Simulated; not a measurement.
# The substitutional impurity I_P in BP (F-43m) at charge +1, part 2 of 2

Aim: the structure, spin and electronic states of I_P in BP (F-43m) with charge +1. The model is a cell of 54 host atoms with 1 P taken out and 1 I put in.

Plane-wave PAW DFT, r2SCAN; relaxation and single points of a defect supercell at fixed charge in a uniform background.

So far: The structure; Geometry, r2SCAN.

**2. Geometry, r2SCAN (continued)**

Level of this step: plane-wave PAW DFT, r2SCAN; relaxation of all atoms of a defect supercell at fixed charge in a uniform background; PAW set soft_1.

Relaxation path:

| step | energy less that of the first step (eV) | largest force component (eV/Å) |
| --- | --- | --- |
| 1 | 0.0000 | 4.1333 |
| 2 | -3.8912 | 1.2862 |
| 3 | -4.3375 | 1.4550 |
| 4 | -4.5581 | 0.2819 |
| 5 | -4.5752 | 0.0361 |
| 6 | -4.5758 | 0.0145 |

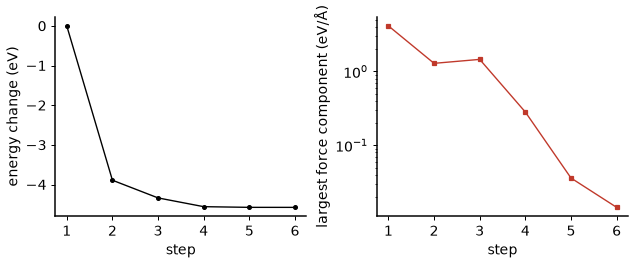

Energy and largest force along the relaxation.

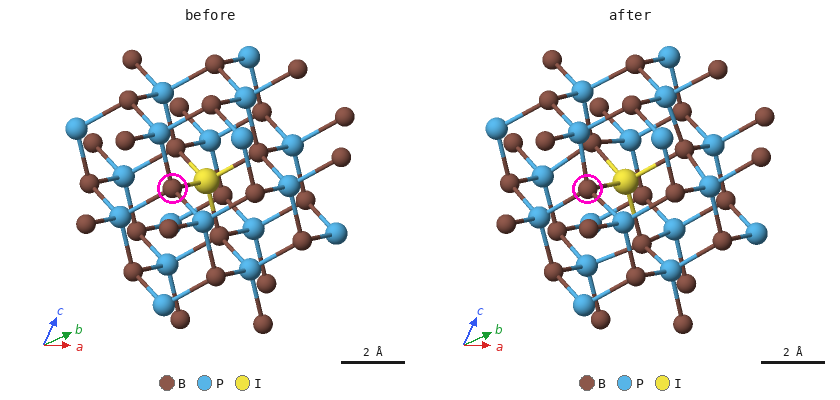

Before and after: the atoms that start within 5 Å of the centre. B29, which moves most, is ringed if it is among them.

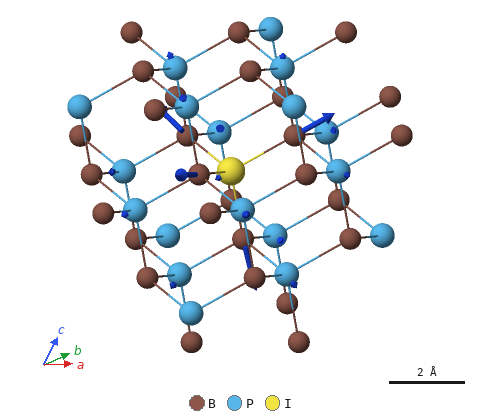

Displacements in the relaxation from the typed sites near the centre, exaggerated, the mean shift taken out; the longest in the cell stands for 0.29 Å.

The atoms that moved most (Å, from the sites as typed, ahead of the random displacement, the mean shift of all atoms taken out):

| atom | dx | dy | dz | length |
| --- | --- | --- | --- | --- |
| B29 | -0.160 | 0.184 | -0.160 | 0.292 |
| B17 | 0.184 | -0.160 | -0.160 | 0.292 |
| B33 | -0.160 | -0.160 | 0.183 | 0.291 |
| B35 | 0.130 | 0.130 | 0.131 | 0.226 |
| P22 | -0.032 | 0.034 | 0.008 | 0.047 |
| P26 | -0.032 | 0.008 | 0.034 | 0.047 |
| P52 | 0.034 | -0.032 | 0.008 | 0.047 |
| P14 | 0.008 | -0.032 | 0.034 | 0.047 |

The largest force component ends at 0.0145 eV/Å, within the tolerance of 0.02 eV/Å. The energy fell by 4.58 eV, counted from the randomly displaced start.

Neighbours of I10 at the end:

| atom | distance (Å) |
| --- | --- |
| B35 | 2.229 |
| B17 | 2.243 |
| B33 | 2.243 |
| B29 | 2.243 |
| P46 | 3.220 |
| P4 | 3.220 |
| P8 | 3.220 |
| P48 | 3.254 |
| P6 | 3.254 |
| P52 | 3.255 |
| P22 | 3.255 |
| P14 | 3.255 |
| P26 | 3.255 |
| P12 | 3.272 |
| P16 | 3.273 |
| P28 | 3.273 |

**3. Single point on the relaxed structure**

This run also reports how far each state near the gap is spread, and the spin density at the nuclei.

Contents of qp1_M1.point/input.yaml:

```yaml
crystal:
  checkpoint: "../qp1_M1.relax.run"
  host: checkpoint
total_charge: 1
basis:
  ecutwfc: 500
  xc_grid: 2
hamiltonian:
  xc: r2scan
  pseudopotentials: { kind: paw, paw: { folder: soft_1 } }
kpoints:
  mp_grid: { grid: [2, 2, 2], shift: [0.5, 0.5, 0.5] }
magnetization:
  spin_polarized: true
  initial_magnetization: 1
  spin_locking: { lock_magnetization: hard }
scf:
  occupations: { method: fixed }
  max_iter: 100
output:
  forces: true
  eigenvalues: true
  charged_corrections:
    epsilon: 9.31
    static_epsilon: 9.42
    defect_position: [0.25, 0.583333, 0.583333]
  eigenstates: { localisation: true }
  populations: true
  efg: {}
  band_densities: [{ bands: [v1, v1] }, { bands: [c1, c1] }]
  write_density: true
  write_potential: true
  volumetric_format: npy
  elf: true
checkpoint:
  read: "../qp1_M1.relax.run"
  write: "../qp1_M1.point.run"
  compress: false
  write_wavefunctions: false
  write_every: 100000
```

Started as:

```console
$ dft run input.yaml --threads 4 --pin off --max-ram 7536MiB --backend cpu --events-out ev --progress --plain --runs-dir out
```

Numbers of over 12 decimals in the logs are rounded to 6 here.

What it wrote:

```text
[...]
crystal.checkpoint: the structure is that of <dir>, a `relax` run, at its step 6: its result, under r2scan at a charge of 1 e; 54 atoms read, 0 with a starting moment; crystal.structure_sha256 for this input is
I: output.efg is read without spin–orbit coupling, which moves field gradients at and beside such atoms by some per cent and up to a factor of two; PAW files take it under magnetization.noncollinear and magnetization.spin_orbit
[...]
Crystal: 54 atoms, lattice volume = 630.129 Å³
Basis set: ecut = 500 eV, 16049 PW (Γ), exchange–correlation on 144×144×144 points (8 copies of the dense FFT grid, shifted against one another)
Bands: 168, of which v1, the nominal top of the filled ones, is band 114 counted from 1 (113 counted from 0)
Symmetry: 1 space group operations
[...]
k-points: 4 of 8 (time reversal used)
[...]
Stability of the state it starts from, as read at its close in the collinear treatment: not read, because the mixer in use, unlike msr1, does not test its closes by its own steps (another_mixer); its run was given moments
Starting moments: Σ|m| = 1 μB on 54 of 54 sites; this step starts from the density that it was given
[...]
SCF iter   1: F=—  HF=-31523.328628 eV  |F-HF|=—  |Δ(HF+E_count)|=         —  Δρ=3.07e-7 (↑3.07e-7 ↓2.99e-7)  dr2=1.98e-9  dr2_τ=8.71e-12  dr2_m=1.04e-11  M=1.000 μB ∫|m|=1.045 μB  β_m=1.20  ethr=2.76e-12  ⟨swp⟩=3.5  Hψ=3175  notcnv=0
[...]
SCF iter   2: F=-31523.328628 eV  HF=-31523.328628 eV  |F-HF|=3.42e-10  |Δ(HF+E_count)|=  3.13e-10  Δρ=2.29e-7 (↑2.29e-7 ↓2.26e-7)  dr2=1.09e-9  dr2_τ=4.89e-12  dr2_m=1.57e-12  M=1.000 μB ∫|m|=1.045 μB  ethr=1.00e-12  ⟨swp⟩=7.5  Hψ=5871  notcnv=0
SCF 1 converged in 2 iterations: F = -31523.328628 eV  dr2 = 1.09e-9
[...]
this state was not tested for a lower state beside it, because the mixer in use, unlike msr1, does not test its closes by its own steps (another_mixer; see scf.mixing.algorithm and scf.lower_state_search)
SCF converged after 2 iterations
Magnetization: 1.0000 μB (114.0000 up, 113.0000 down)
Absolute magnetization: 1.0478 μB (∫|ρ↑−ρ↓|, with the PAW one-centre terms)
[...]
Per-site moments (μB) at R_I (Å): [(0.00226895, 0.808176), (0.00204694, 0.809636), (0.00651822, 0.808439), [... 51 left out ...]
Free energy (F): -31523.328628 eV
[...]
Internal energy: -31523.328628 eV  (E = F + TS)
E sigma→0 (E₀):  -31523.328628 eV
Fermi energy:    11.005163 (↑ 11.005163, ↓ 9.322251) eV
[...]
--- Forces (eV/Å), atoms counted from 1 ---
  atom   1  B     -0.00298286    -0.00260084     0.00259085
  atom   2  P      0.00188860     0.00105560     0.00098341
  [... 1 atom left out ...]
  atom   4  P      0.00353456     0.00022293     0.00535649
  [... 5 atoms left out ...]
  atom  10  I      0.00332138     0.00819337     0.01438622
  [... 1 atom left out ...]
  atom  12  P      0.00171614     0.00012392     0.00575207
  [... 3 atoms left out ...]
  atom  16  P     -0.00355505    -0.00124137     0.00082050
  atom  17  B     -0.00261560    -0.00776333    -0.00946422
  [... 10 atoms left out ...]
  atom  28  P      0.00123631    -0.00201764     0.00014296
  atom  29  B     -0.00375350    -0.00423136    -0.00927349
  [... 3 atoms left out ...]
  atom  33  B     -0.00720355    -0.00925002    -0.00045892
  [... 1 atom left out ...]
  atom  35  B      0.00266540     0.00059606    -0.00220835
  [... 10 atoms left out ...]
  atom  46  P      0.00034999     0.00551390     0.00481287
  [... 8 atoms left out ...]
  max |Σ_I F_I| component: 4.58e-3 eV/Å
--- PAW observables at the nuclei: V_zz in 10²¹ V/m², potentials from the cell's mean, atoms counted from 1 ---
  [... 6 lines on atoms farther from the defect left out ...]
  atom   4  P  V_zz =    +1.404591   η = 0.4681   by run symmetry: allowed
            electrostatic potential = -1495.525614 V   contact ρ = 16083.991953 e/Å³   contact ρ_s (e/Å³): all electrons +0.160877, valence +0.159043
  [... 10 lines on atoms farther from the defect left out ...]
  atom  10  I  V_zz =    +1.855226   η = 0.0254   by run symmetry: allowed
[...]
atom  12  P  V_zz =    +1.343164   η = 0.2078   by run symmetry: allowed
[...]
atom  16  P  V_zz =    +1.342909   η = 0.2133   by run symmetry: allowed
[...]
atom  17  B  V_zz =    +2.153921   η = 0.0790   by run symmetry: allowed
[...]
atom  28  P  V_zz =    +1.342916   η = 0.2093   by run symmetry: allowed
[...]
atom  29  B  V_zz =    +2.154609   η = 0.0788   by run symmetry: allowed
[...]
atom  33  B  V_zz =    +2.153580   η = 0.0785   by run symmetry: allowed
[...]
atom  35  B  V_zz =    +2.316841   η = 0.0004   by run symmetry: allowed
[...]
atom  46  P  V_zz =    +1.406290   η = 0.4671   by run symmetry: allowed
[...]
--- Charged-cell corrections in eV (Makov–Payne, q = +1.000 e, ε = 9.310 of the electrons, 9.420 with the ions) ---
[...]
E_corr1          = +0.260537  (monopole, q²α_M/2εL)
  F Makov-Payne    = n/a  (the rows are of the electrons' constant alone; dft place-levels tells what screens the charge)
[...]
--- Band table (eV; the first three rows and the last of 8) ---
[...]
[... further k-points left out ...]
--- Löwdin populations: 54 sites ---
  site symbol       q [e]    m [muB]
     0      B      3.6299     0.0069
     1      P      4.2870     0.0072
  [... 1 atom left out ...]
     3      P      4.2885     0.0098
  [... 5 atoms left out ...]
     9      I     15.6639     0.0494
  [... 1 atom left out ...]
    11      P      4.2836     0.0079
  [... 3 atoms left out ...]
    15      P      4.2836     0.0079
    16      B      3.6307     0.1030
  [... 10 atoms left out ...]
    27      P      4.2835     0.0079
    28      B      3.6305     0.1033
  [... 3 atoms left out ...]
    32      B      3.6305     0.1029
  [... 1 atom left out ...]
    34      B      3.6156     0.0198
  [... 10 atoms left out ...]
    45      P      4.2885     0.0098
  [... 8 atoms left out ...]
  spilling = 0.008472 (of n_electrons = 227.000000)
--- Band densities, each state counted as filled ---
  window                                       electrons  max residual (eV)  cut levels
  bands: [v1, v1]                    1.000000 + 1.000000             1.1e-5           0
  bands: [c1, c1]                    1.000000 + 1.000000             1.9e-5           1
```

Run time: 75 s. Hardware: 4 threads of Arm Neoverse V1, shared host; peak memory 3.1 GiB; 4.8 min of CPU time.

States next to the filling edge at the first k-point, on the run's own zero (eigenstates.tsv). The participation number counts the atoms that a state is spread over, of 54; bands count from 0.

| spin | band | energy (eV) | occupation | participation | largest share on | share |
| --- | --- | --- | --- | --- | --- | --- |
| down | 107 | 8.032 | 1.00 | 46.3 | B5 | 0.03 |
| down | 108 | 8.380 | 1.00 | 52.9 | B39 | 0.02 |
| down | 109 | 8.380 | 1.00 | 52.9 | B1 | 0.02 |
| down | 110 | 8.570 | 1.00 | 51.4 | B9 | 0.03 |
| down | 111 | 9.322 | 1.00 | 52.5 | B9 | 0.02 |
| down | 112 | 9.322 | 1.00 | 52.5 | B9 | 0.02 |
| down | 113 | 11.028 | 0.00 | 27.3 | I10 | 0.08 |
| down | 114 | 11.282 | 0.00 | 39.3 | I10 | 0.07 |
| down | 115 | 11.283 | 0.00 | 39.4 | I10 | 0.07 |
| down | 116 | 11.468 | 0.00 | 33.4 | B35 | 0.09 |
| down | 117 | 11.661 | 0.00 | 46.7 | B33 | 0.05 |
| up | 108 | 8.369 | 1.00 | 52.9 | B39 | 0.02 |
| up | 109 | 8.370 | 1.00 | 52.9 | B43 | 0.02 |
| up | 110 | 8.547 | 1.00 | 51.2 | B9 | 0.03 |
| up | 111 | 9.312 | 1.00 | 52.4 | B9 | 0.02 |
| up | 112 | 9.312 | 1.00 | 52.4 | B9 | 0.02 |
| up | 113 | 10.802 | 1.00 | 19.8 | I10 | 0.10 |
| up | 114 | 11.182 | 0.00 | 32.5 | I10 | 0.09 |
| up | 115 | 11.183 | 0.00 | 32.6 | I10 | 0.09 |
| up | 116 | 11.391 | 0.00 | 35.8 | B35 | 0.09 |
| up | 117 | 11.607 | 0.00 | 46.5 | B33 | 0.04 |
| up | 118 | 11.607 | 0.00 | 46.5 | B17 | 0.04 |

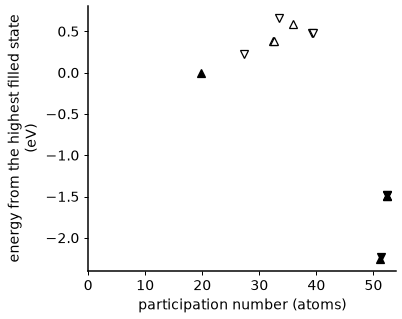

States next to the filling edge at the first k-point: energy against spread. Filled marks are occupied, open marks empty; triangles up and down are the spins.

Under r2SCAN at the first k-point of a 2×2×2 shifted mesh, the highest filled state is spin up, spread over 20 of 54 atoms, and the lowest empty one, 0.23 eV above it, is spin down, spread over 27 of 54 atoms.

Löwdin populations of the atoms near the centre, and their excess over far atoms of the same element, which can also hold differences between inequivalent host sites (the log counts sites from 0):

| atom | distance from the centre (Å) | electrons | excess |
| --- | --- | --- | --- |
| I10 | 0.03 | 15.664 | - |
| B35 | 2.20 | 3.616 | -0.015 |
| B29 | 2.25 | 3.631 | 0.000 |
| B17 | 2.25 | 3.631 | 0.000 |
| B33 | 2.26 | 3.631 | 0.000 |
| P12 | 3.24 | 4.284 | -0.001 |
| P4 | 3.24 | 4.288 | 0.004 |
| P28 | 3.24 | 4.283 | -0.001 |

The largest moments in the atoms' spheres: B29 0.04, B17 0.04, B33 0.04, I10 0.02, B41 0.01, B19 0.01 μB.

Contact couplings A = (2/3) μ0 ge μB gN μN ρs / (2S h), for each element's most abundant magnetic isotope:

| atom | isotope | distance from the centre (Å) | contact spin density (e/Å³) | A (MHz) |
| --- | --- | --- | --- | --- |
| I10 | 127I | 0.03 | 9.58 | 1278.1 |
| P36 | 31P | 5.55 | 0.308 | 82.6 |
| B29 | 11B | 2.25 | 0.245 | 52.0 |
| B33 | 11B | 2.26 | 0.245 | 52.0 |
| B17 | 11B | 2.25 | 0.245 | 52.0 |
| P46 | 31P | 3.25 | 0.161 | 43.3 |
| P4 | 31P | 3.24 | 0.161 | 43.2 |
| P8 | 31P | 3.25 | 0.161 | 43.1 |
| P38 | 31P | 5.55 | 0.137 | 36.8 |
| B35 | 11B | 2.20 | 0.149 | 31.7 |

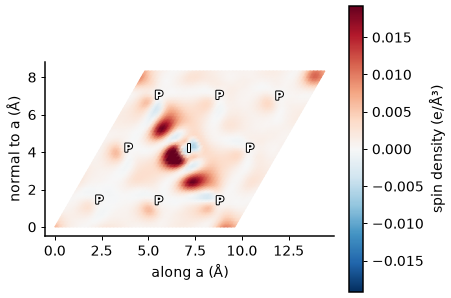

Spin density in the ac plane at fractional y = 0.583, through the centre, with atoms of P and I within 0.45 Å of it.

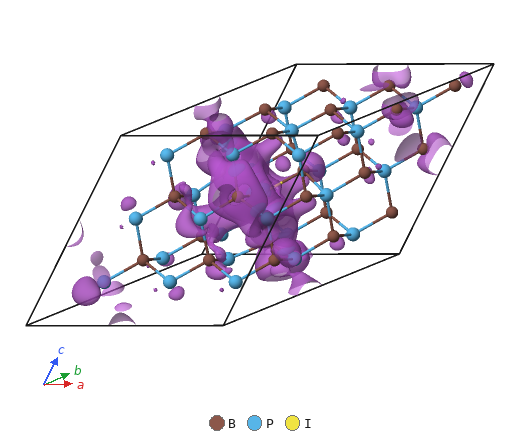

Surfaces of spin density = ±0.0032 e/Å³, which hold about 50 % of the integral of its size. The two colours are the two signs.

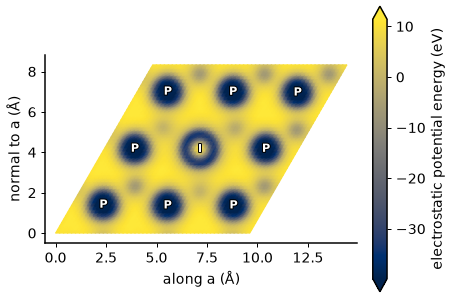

Electrostatic potential energy in the ac plane at fractional y = 0.583, through the centre, with atoms of P and I within 0.45 Å of it. With pseudopotentials it is smooth inside the atoms' cores, unlike the true potential.

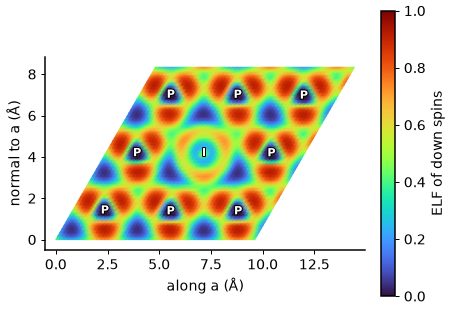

ELF of down spins in the ac plane at fractional y = 0.583, through the centre, with atoms of P and I within 0.45 Å of it. It is the smooth field of the valence electrons, not physical close to the nuclei.

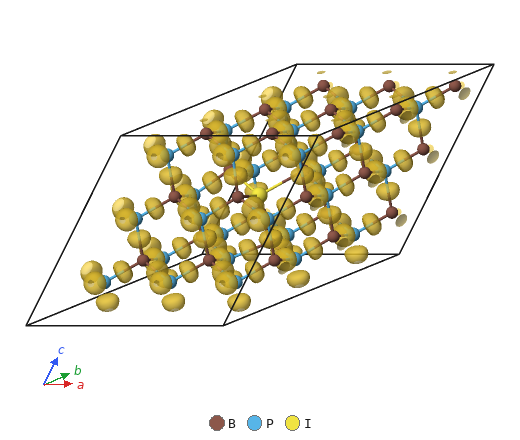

Surface of ELF of down spins = 0.85.

From the caveats of place-levels on the r2SCAN run of this state at a 2×2×2 shifted mesh, each cut to its opening words:

- charge +1 (1 μB): it parts from the run at its places by a charge that spreads by about 2.4 Å along one vector (1.4 Å or more is wide), by its potential at epsilon 9.31, taken [...]
- charge +1 (1 μB): flagged: stability check not made

**4. Results**

| Quantity | Value |
| --- | --- |
| charge | +1 |
| total moment | 1.00 μB, locked in the input |
| energy gained in the first finished relaxation of this state as set up | 4.58 eV, from the randomly displaced start |
| largest displacement from the ideal sites | 0.29 Å |
| neighbours of I10 | B 2.23, B 2.24, B 2.24, B 2.24, P 3.22, P 3.22, P 3.22, P 3.25, P 3.25, P 3.25, P 3.25, P 3.26, P 3.26, P 3.27 Å |
| move of I10 off its site | 0.04 Å |
| highest filled state at the first k-point | spin up, spread over 20 of 54 atoms |
| lowest empty state at the first k-point | 0.23 eV above it, spin down, spread over 27 of 54 atoms |

At charge +1 the cell relaxes by 4.58 eV from its start (a figure that depends in part on that start) in its first finished relaxation; after the last one (r2SCAN) atoms stand up to 0.29 Å from the ideal sites; at the first k-point the highest filled state is spread over 20 of 54 atoms and the lowest empty one lies 0.23 eV above it. place-levels (r2SCAN) holds charge +1 at 1 μB, and puts (+2/+1) at 0.70 eV and (+1/0) at 1.16 eV above the valence top, with a gap of 1.41 eV. The energy fell by 4.576 eV from the randomly displaced start; against the sites as typed, B29 ends farthest off, by 0.29 Å, once the mean shift is taken out. Against a neutral run at the same places, place-levels reads the difference in charge as wide (2.38 Å where it is widest against the cell, wide from 1.36 Å); the carrier so read can be that of either run. Under r2SCAN the spin or a carrier reads as spread out; as far as it is, those hyperfine couplings shrink as the cell grows and aren't those of a centre alone. What this leaves open: r2SCAN makes the gap too small and tends to spread out bound carriers; spin–orbit coupling, which can matter with heavy atoms, is left out.

[Logs are printed without paths, hosts, clocks, repeated set-up lines and the standing remarks that a program may print on its own settings, such as how far it seeks lower states.]

[Hosts, paths, dates, database ids (printed as entryN), source tags and the programs' standing remarks are cut or masked in the printed files.]

[A defect's name tells the site on which it was built; relaxed atoms can leave that site.]

[For some hosts the program warned that the k-mesh of the response run may be too coarse for force constants and the static dielectric constant; such warnings are not shown here.]
